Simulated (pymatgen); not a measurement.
# Diffraction lines of Ca₃Co₂O₆

Ca₃Co₂O₆ is trigonal, space group R3̄c (No. 167). This is a computed pattern, not a measured one: kinematic X-ray intensities for Cu Kα radiation (1.5418 Å) from 0° to 55°, with the atoms at rest and neutral spherical atoms. Lines under 2 % of the strongest are left out.

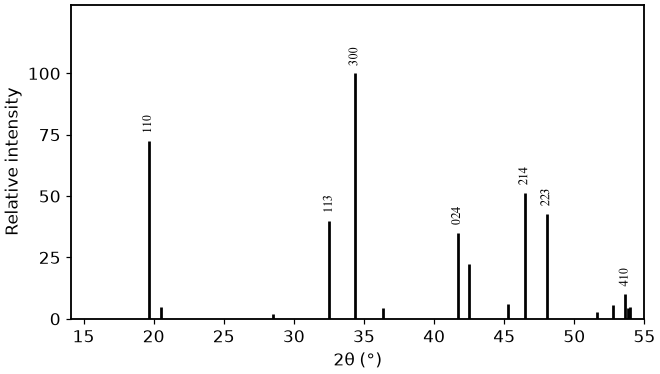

## Read from the plot

1. What d belongs to the highest line, at 2θ = 34.35°?
2. Where would the line at 19.64° stand with Co Kα radiation (1.79026 Å)?
3. (300) stands at 34.35° and (006) at 52.77°. What are a and c of this trigonal cell?

## Answers

1. d = λ / (2 sin θ) = 1.5418 / (2 × sin 17.175°) = 2.611 Å; the planes are (300).
2. The spacing stays at 4.521 Å, so sin θ = 1.79026 / (2 × 4.521) = 0.1980 and 2θ = 22.8°.
3. (300) gives a = d√(4(h² + hk + k²)/3) = 2.610 × 3.464 = 9.04 Å; (006) gives c = 6d = 6 × 1.735 = 10.41 Å.

Run time: 1.1 s on 1 thread of AMD EPYC 9R45 (Zen 5), shared host (pymatgen, X-ray powder pattern, Ca3Co2O6).
